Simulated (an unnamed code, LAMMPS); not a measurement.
# Liquid (K,Li)2CO3 at 1000 K (186 atoms): cost and accuracy of settings

One fixed geometry of liquid (K,Li)2CO3 at 1000 K (186 atoms) is solved on a ladder of settings. A setting counts as converged where the r.m.s. difference of forces stays under 1 % of the r.m.s. force.

Calculated with the unnamed code; Kohn-Sham DFT, PBE, PAW (set soft_2), plane waves.

## 1. Starting point

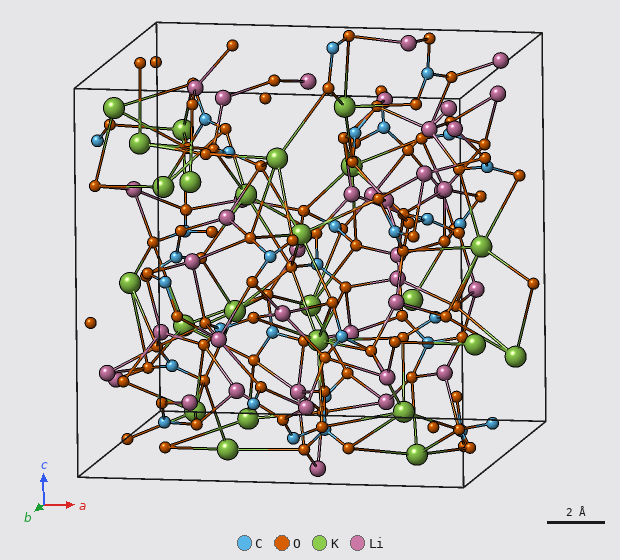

The starting structure, seen slightly off an axis (carbon blue, oxygen orange, potassium green, lithium pink). Bonds to atoms that aren't drawn are left out. Some periodic images of atoms are drawn too.

The cell holds 186 atoms: 31 C, 93 O, 24 K and 38 Li. Cell: a = 13.884 Å, b = 13.884 Å, c = 13.884 Å, α = 90.0°, β = 90.0°, γ = 90.0°. 24 K+, 38 Li+, 31 CO3 2- placed at random, at 1.9 g/cm³; overlaps pushed apart, then 10 ps at 1400 K with harmonic planar carbonate ions with charges +1 on C and -1 on O; Joung-Cheatham ions (J. Phys. Chem. B 112, 9020 (2008)); charges of ions scaled by 0.8. Snapshot after 20 ps at 1000 K and fixed volume. The starting density is a measured one.

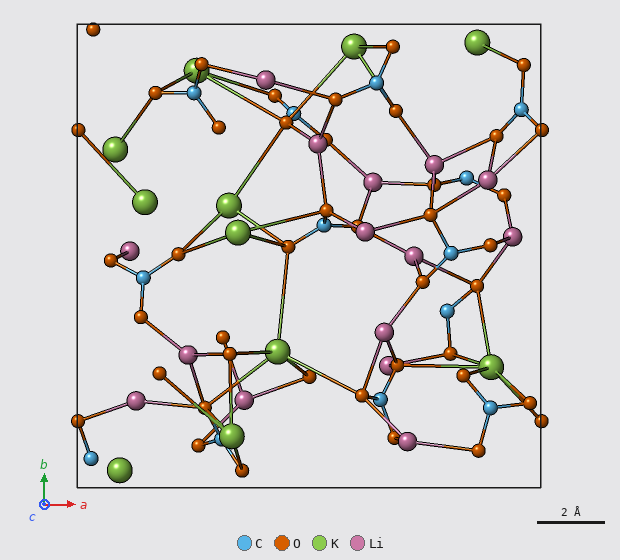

A slice 6 Å thick through the middle of the cell. Bonds to atoms that aren't drawn are left out.

Before any run, some limits are plain. The starting topology of bonds comes from the classical model, and needn't be the one that DFT or experiment would give. Only the Γ point is sampled, in a cell whose shortest periodic width is 14 Å.

## 2. How the cell was made

A classical potential supplies the starting structure, since it reaches far longer times than DFT.

This step: classical MD, harmonic planar carbonate ions with charges +1 on C and -1 on O; Joung-Cheatham ions (J. Phys. Chem. B 112, 9020 (2008)); charges of ions scaled by 0.8 (LAMMPS 22 Jul 2025 - Update 4).

Input file in.lmp:

```
# liquid (K,Li)2CO3
units real
atom_style full
boundary p p p
bond_style harmonic
angle_style harmonic
dihedral_style opls
improper_style harmonic
special_bonds lj 0 0 0.5 coul 0 0 0.75
read_data data.lmp
neigh_modify delay 0 every 1 check yes one 4000
comm_modify cutoff 12.0
timestep 0.5
thermo_style custom step time temp pe press density
thermo_modify norm yes
# push overlapping molecules apart
pair_style soft 2.6
pair_coeff * * 0.0
variable a equal ramp(1,60)
fix ad all adapt 1 pair soft a * * v_a
velocity all create 1400 878325 mom yes dist gaussian
fix lim all nve/limit 0.03
fix lan all langevin 1400 1400 50 878326 zero yes
thermo 1000
run 3000 post no
unfix ad
pair_style lj/cut/coul/long 9.0
pair_modify mix arithmetic tail yes
pair_coeff 1 1 0.0860 3.4000   # C
pair_coeff 2 2 0.1553 3.1660   # O
pair_coeff 3 3 0.4297 2.8384   # K
pair_coeff 4 4 0.3367 1.4094   # Li
kspace_style pppm 1.0e-4
thermo 100
# [... 16 lines left out ...]
compute msd all msd com yes
thermo 5000
fix md all nvt temp 1000 1000 100
run 20000 post no
print "== T1000: mean square displacement over the hold $(c_msd[4]:%.2f) A^2"
unfix md
uncompute msd
write_dump all custom T1000.dump id type xs ys zs modify sort id
```

Started as:

```
$ lmp -in in.lmp -log none -nocite
```

Numbers of over 12 decimals in the logs are rounded to 6 here.

The log of the run:

```text
LAMMPS (22 Jul 2025 - Update 4)
Reading data file ...
  orthogonal box = (0 0 0) to (13.88403 13.88403 13.88403)
  186 atoms
  orthogonal box = (0 0 0) to (13.88403 13.88403 13.88403)
  93 bonds
  93 angles
  31 impropers
   Step          Time           Temp          PotEng         Press         Density
         0   0              1400           0.083297556    14611.538      1.9000018
      1000   500            1363.0986      2.802052       45376.145      1.9000018
      2000   1000           1421.6957      2.8046519      56262.768      1.9000018
      3000   1500           1529.9217      2.4913889      66049.993      1.9000018
[... 29 lines left out ...]
   Step          Time           Temp          PotEng         Press         Density
[... 4 lines left out ...]
   Step          Time           Temp          PotEng         Press         Density
[... 2 lines left out ...]
     25000   24000          1011.5424     -55.712624     -5116.8756      1.9000018
     30000   29000          1045.9508     -55.77495       1857.2422      1.9000018
     35000   34000          1056.9578     -55.349376      10974.234      1.9000018
     37000   36000          1027.6027     -55.402673     -11047.95       1.9000018
== T1000: mean square displacement over the hold 16.73 A^2
```

The input also reads data.lmp (atoms, bonds and types; not printed here).

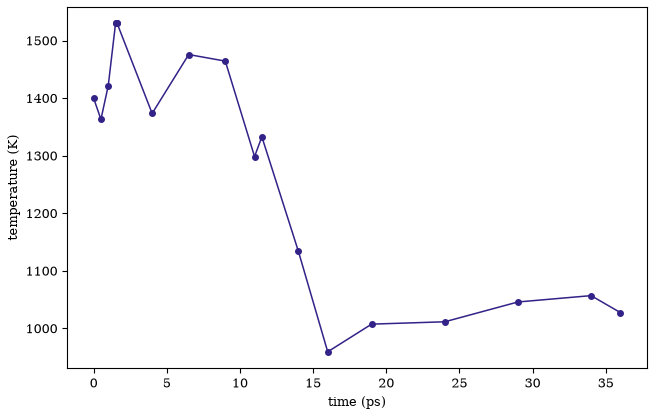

Temperature against time.

## 3. Plane-wave single point

This run is the reference for what follows, at a cutoff of 420 eV.

Input file input.yaml:

```yaml
crystal:
  lattice:
    - [13.88403, 0.0, 0.0]
    - [0.0, 13.88403, 0.0]
    - [0.0, 0.0, 13.88403]
  atoms:
    - { symbol: C, position: [0.63327, 0.95216, 0.21624] }
    - { symbol: O, position: [0.61136, 0.88458, 0.16444] }
    - { symbol: O, position: [0.62023, 0.04479, 0.20168] }
    - { symbol: O, position: [0.68575, 0.92386, 0.27282] }
    - { symbol: C, position: [0.14255, 0.45262, 0.47715] }
    - { symbol: O, position: [0.21848, 0.5034, 0.48493] }
    - { symbol: O, position: [0.07255, 0.49006, 0.43314] }
    - { symbol: O, position: [0.13728, 0.36771, 0.52969] }
    - { symbol: C, position: [0.53256, 0.5663, 0.48822] }
    - { symbol: O, position: [0.45537, 0.51938, 0.47125] }
    - { symbol: O, position: [0.53784, 0.59752, 0.57332] }
    - { symbol: O, position: [0.60514, 0.56299, 0.43021] }
    - { symbol: C, position: [0.26796, 0.66716, 0.871] }
    - { symbol: O, position: [0.2356, 0.7321, 0.80727] }
    - { symbol: O, position: [0.24043, 0.6824, 0.96508] }
    - { symbol: O, position: [0.30356, 0.59049, 0.83456] }
    - { symbol: C, position: [0.05778, 0.99288, 0.86599] }
    - { symbol: O, position: [0.09789, 0.03187, 0.79682] }
    - { symbol: O, position: [0.07186, 0.90727, 0.89323] }
    - { symbol: O, position: [0.00801, 0.04925, 0.90631] }
    - { symbol: C, position: [0.64584, 0.87288, 0.64084] }
    - { symbol: O, position: [0.68739, 0.81274, 0.58289] }
    - { symbol: O, position: [0.55747, 0.83706, 0.67238] }
    - { symbol: O, position: [0.68093, 0.95121, 0.64805] }
    - { symbol: C, position: [0.46713, 0.80692, 0.35224] }
    - { symbol: O, position: [0.45096, 0.78734, 0.44518] }
    - { symbol: O, position: [0.53624, 0.75011, 0.32264] }
    - { symbol: O, position: [0.42638, 0.84535, 0.28584] }
    - { symbol: C, position: [0.89136, 0.17194, 0.68141] }
    - { symbol: O, position: [0.83303, 0.24178, 0.68565] }
    - { symbol: O, position: [0.97682, 0.18217, 0.66288] }
    - { symbol: O, position: [0.86595, 0.07954, 0.68771] }
    [... 148 atom lines left out ...]
    - { symbol: Li, position: [0.77112, 0.0015, 0.74688] }
    - { symbol: Li, position: [0.94913, 0.98671, 0.76005] }
    - { symbol: Li, position: [0.26156, 0.42029, 0.88397] }
    - { symbol: Li, position: [0.36028, 0.18858, 0.29272] }
    - { symbol: Li, position: [0.77064, 0.6964, 0.54041] }
    - { symbol: Li, position: [0.59115, 0.85436, 0.01293] }
kpoints:
  mp_grid: { grid: [1, 1, 1] }
hamiltonian:
  xc: pbe
scf:
  occupations: { method: gaussian, width: 0.05 }
output:
  forces: true
  stress: true
  populations: true
  dos:
    method: { smearing: { sigma: 0.15 } }
    de: 0.1
    projected: { site_lists: { C: [C], K: [K], Li: [Li], O: [O] } }
  eigenvalues: true
  write_density: true
  write_potential: true
  volumetric_format: npy
```

Started as:

```
$ dft run input.yaml --threads 8 --pin off --max-ram 15872MiB --backend cpu --events-out ev --progress --plain --runs-dir out
```

The log of the run:

```text
Engine: dft, aarch64-unknown-linux-gnu
Pseudopotentials: kind: paw
Pseudopotential: C, paw, valence charge 4, recommended cutoff 420 eV (normal), C.paw
Pseudopotential: O, paw, valence charge 6, recommended cutoff 420 eV (normal), O.paw
Pseudopotential: K, paw, valence charge 9, recommended cutoff 420 eV (normal), K.paw
Pseudopotential: Li, paw, valence charge 3, recommended cutoff 420 eV (normal), Li.paw
[... 5 lines on functional and potentials left out ...]
Crystal: 186 atoms, lattice volume = 2676.373 Å³
Basis set: ecut = 420 eV, 52299 PW (Γ), exchange–correlation on 192×192×192 points (8 copies of the dense FFT grid, shifted against one another)
Bands: 692, of which v1, the nominal top of the filled ones, is band 506 counted from 1 (505 counted from 0)
Symmetry: 1 space group operations
Space group: P1 (ITA 1), of the structure as read, at distance tolerance 1.4e-4 Å
k-points: 1
[... 9 lines on functional and potentials left out ...]
Initial density: superposition of atomic densities (neutral atoms: chi_scale 0, normalization atom), corrected by the library's trained network
Initial wavefunctions: pseudopotential atomic-orbital guess
Functional: x = pbe(κ = 0.804, μ = 0.219515), c = pbe(β = 0.066725)
SCF iter   1: F=—  HF=-105302.347737 eV  |F-HF|=—  |Δ(HF+E_count)|=         —  Δρ=2.69e-3  dr2=3.25e-1  ethr=1.77e-3  ⟨swp⟩=5.0  Hψ=2702  notcnv=0  defer=173
preconditioner: auto → Resta (q_TF=auto, 2.320 Å⁻¹)  ε∞=2.9  [insulator: Δε(μ)=2.121 eV  Ē_g=15.527 eV  σ=0.050 eV  W_gap=1.00  n_scr=586 (ndim 8)  ℏωp=21.4 eV  f_vac=0.189  D(μ)=0.00/eV (n_scr^D=0)  ε∞_Penn≈2.9]
SCF iter   2: F=—  HF=-105302.300738 eV  |F-HF|=—  |Δ(HF+E_count)|=   4.70e-2  Δρ=1.41e-3  dr2=8.84e-2  ethr=3.21e-5  ⟨swp⟩=2.0  Hψ=1179  notcnv=0  defer=180
SCF iter   3: F=—  HF=-105302.305071 eV  |F-HF|=—  |Δ(HF+E_count)|=   4.33e-3  Δρ=9.09e-4  dr2=3.66e-2  ethr=8.74e-6  ⟨swp⟩=2.0  Hψ=947  notcnv=0  defer=180
SCF iter   4: F=—  HF=-105302.300551 eV  |F-HF|=—  |Δ(HF+E_count)|=   4.52e-3  Δρ=4.71e-4  dr2=7.29e-3  ethr=3.61e-6  ⟨swp⟩=3.0  Hψ=1121  notcnv=0  defer=180
SCF iter   5: F=—  HF=-105302.299542 eV  |F-HF|=—  |Δ(HF+E_count)|=   1.01e-3  Δρ=2.17e-4  dr2=1.23e-3  ethr=7.21e-7  ⟨swp⟩=3.0  Hψ=1121  notcnv=0  defer=180
SCF iter   6: F=—  HF=-105302.299601 eV  |F-HF|=—  |Δ(HF+E_count)|=   5.84e-5  Δρ=8.50e-5  dr2=1.66e-4  ethr=1.22e-7  ⟨swp⟩=2.0  Hψ=1228  notcnv=0  defer=181
SCF iter   7: F=—  HF=-105302.299680 eV  |F-HF|=—  |Δ(HF+E_count)|=   7.95e-5  Δρ=3.75e-5  dr2=3.37e-5  ethr=1.64e-8  ⟨swp⟩=2.0  Hψ=944  notcnv=0  defer=181
SCF iter   8: F=—  HF=-105302.303620 eV  |F-HF|=—  |Δ(HF+E_count)|=   3.94e-3  Δρ=1.17e-5  dr2=3.36e-6  ethr=3.33e-9  ⟨swp⟩=3.0  Hψ=1018  notcnv=0  defer=181
SCF iter   9: F=—  HF=-105302.303624 eV  |F-HF|=—  |Δ(HF+E_count)|=   3.64e-6  Δρ=6.93e-6  dr2=1.12e-6  ethr=3.32e-10  ⟨swp⟩=3.0  Hψ=933  notcnv=0  defer=181
SCF iter  10: F=—  HF=-105302.303624 eV  |F-HF|=—  |Δ(HF+E_count)|=   2.91e-7  Δρ=2.32e-6  dr2=1.30e-7  ethr=1.10e-10  ⟨swp⟩=3.0  Hψ=956  notcnv=0  defer=181
SCF iter  11: F=-105302.303624 eV  HF=-105302.303624 eV  |F-HF|=1.69e-8  |Δ(HF+E_count)|=   8.31e-8  Δρ=7.08e-7  dr2=1.52e-8  ethr=9.88e-12  ⟨swp⟩=20.0  Hψ=6048  notcnv=0
SCF 1 converged in 11 iterations: F = -105302.303624 eV  dr2 = 1.52e-8
  greatest PAW one-centre occupation: 1.000 electrons in one spin orbital (limit 2), on the Li atom at site 165 (counted from 0), in its partial waves of l = 0
SCF converged after 11 iterations
Free energy (F): -105302.303624 eV
Harris-Foulkes:  -105302.303624 eV  (|F-HF|=1.69e-8)
Internal energy: -105302.303624 eV  (E = F + TS)
E sigma→0 (E₀):  -105302.303624 eV
Fermi energy:    3.854033 eV
--- Per-component energies (eV) ---
  E_band       = -9904.397378
  E_kinetic    = 26202.409935
  E_local      = -77043.839025  (includes V_loc(G=0)·N_el)
  E_nonlocal   = 4388.605062
  E_hartree    = 28201.480626
  E_xc         = -12015.052016
  E_vxc        = -15093.480933  (∫ρ·V_xc dr)
  E_paw        = -37387.775082  (= ΣΔE_a)
  E_vpaw       = -4761.282788  (= ΣTr[D̂ρ^β])
  E_aug_tail   = 0.232297  (compensation charges beyond the density's cutoff)
  E_ewald      = -37648.365420
  E_smearing   = -0.000000  (= −TS)
  E_closure    = 0.000000  (closes the sum)
  Σ components = -105302.303624   (vs F -105302.303624, Δ=0.00e0)
--- Forces (eV/Å), atoms counted from 1 ---
  atom   1  C     -2.48388640     5.73717114    -5.11740811
  atom   2  O     -4.95597219    -4.11011152    -7.77541516
  atom   3  O     -0.71892936    -0.42190806    -0.38708135
  atom   4  O     10.15427632    -2.03283159    12.23603723
  atom   5  C      0.86468818    -1.66392349     3.19924131
  atom   6  O      1.45789222     0.36341094     0.47025397
  atom   7  O     -2.24518050    -0.05352998    -1.59872737
  atom   8  O     -0.27286070     1.75954078    -2.25868590
  atom   9  C     -0.27679841    -3.08644564    -0.69503245
  atom  10  O     -1.14594741    -0.50332428    -1.58525787
  atom  11  O      0.98490942     2.78067772     2.90991147
  atom  12  O      0.17569269     0.55382435    -0.34612488
  atom  13  C     -3.10084234     0.97289077     0.63869022
  atom  14  O      0.31786746     0.11874091     0.62214070
[...]
atom 185  Li     0.02609172     0.34250641     0.00005578
  atom 186  Li    -0.07682029    -0.61630074     0.22852160
  max |Σ_I F_I| component: 4.02e-5 eV/Å
--- Stress (GPa, compression-positive) ---
        4.196939       0.204718       1.649802
        0.204718       4.192281      -0.780252
        1.649802      -0.780252       4.302079
  P = ⅓ Tr σ = 4.2304 GPa (42.304 kbar)
--- Band table (eV) ---
  k-point 0: bands = ["-43.4649", "-43.2734", "-43.1185", "-43.0460", [... 676 levels ...], "11.5396", "11.5412", "11.5491", "11.5814", "11.6064", "11.6257", "11.6471", "11.6631", "11.6865", "11.7024", "11.7127", "11.7346"]
--- Löwdin populations: 186 sites ---
  site symbol       q [e]
     0      C      3.3253
     1      O      6.6641
     2      O      6.7085
[...]
185     Li      2.2471
  spilling = 0.009207 (of n_electrons = 1012.000000)
```

Run time: 61 s. Hardware: 8 threads of Arm Neoverse V1, shared host; peak memory 4.5 GiB.

The column dr2 measures how far the density is from self-consistency, as an energy; F and HF (Harris–Foulkes) agree once it is small.

Numbers from this run:

```
free energy                                      : -105302.3036 eV
free energy per atom                             : -566.1414 eV/atom
SCF cycles                                       : 11
pressure                                         : 4.23 GPa
r.m.s. force component                           : 2.302 eV/Å
longest force                                    : 16.03 eV/Å
Fermi energy                                     : 3.854 eV
gap (highest filled to lowest empty level) : 1.542 eV
spilling of the projection                       : 0.009207
```

The r.m.s. force component of 2.3 eV/Å and the pressure of 4.2 GPa set the scale for the differences below.

(Continued in part 2 of 4.)

[Logs are printed without paths, hosts, clocks, repeated set-up lines and the standing remarks that a program may print on its own settings, such as how far it seeks lower states.]

[Hosts, paths, dates, database ids (printed as entryN), source tags and the programs' standing remarks are cut or masked in the printed files.]
